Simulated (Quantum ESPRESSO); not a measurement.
# Which axis? Three views of Ba₂CuHgO₄

Ba₂CuHgO₄ in the tetragonal space group P4/mmm, a = 3.926 Å and c = 9.770 Å. Cell and atoms were relaxed with PBE in Quantum ESPRESSO.

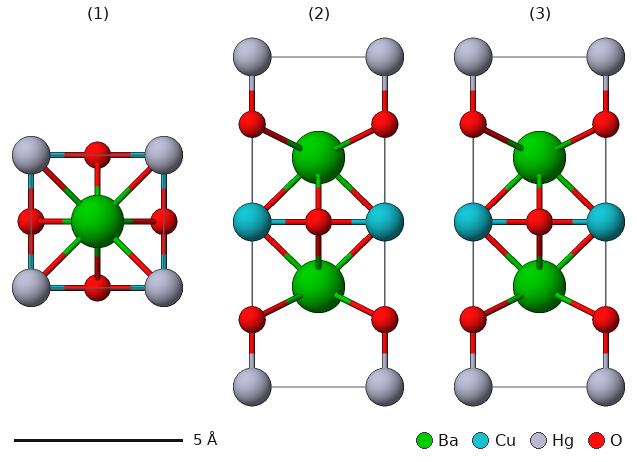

## Exercises

1. Which panel looks down c?

## Answers

1. Panel (1). Down c the outline of a tetragonal cell is a square, 3.93 Å on a side. The other two show rectangles of 3.93 by 9.77 Å.

Atoms that lie behind one another merge in such a view: the 26 balls drawn show at 13 places down a, 13 places down b and 9 places down c.

Cost of the run (Quantum ESPRESSO's pw.x, cell relaxation, PBE, Ba2CuHgO4, 8 atoms, k-mesh 6×6×4, cutoff 884.4 eV): 23 min of wall time on 4 MPI ranks of Arm Neoverse V1, shared host.

[This study's Quantum ESPRESSO runs used version 7.5.]
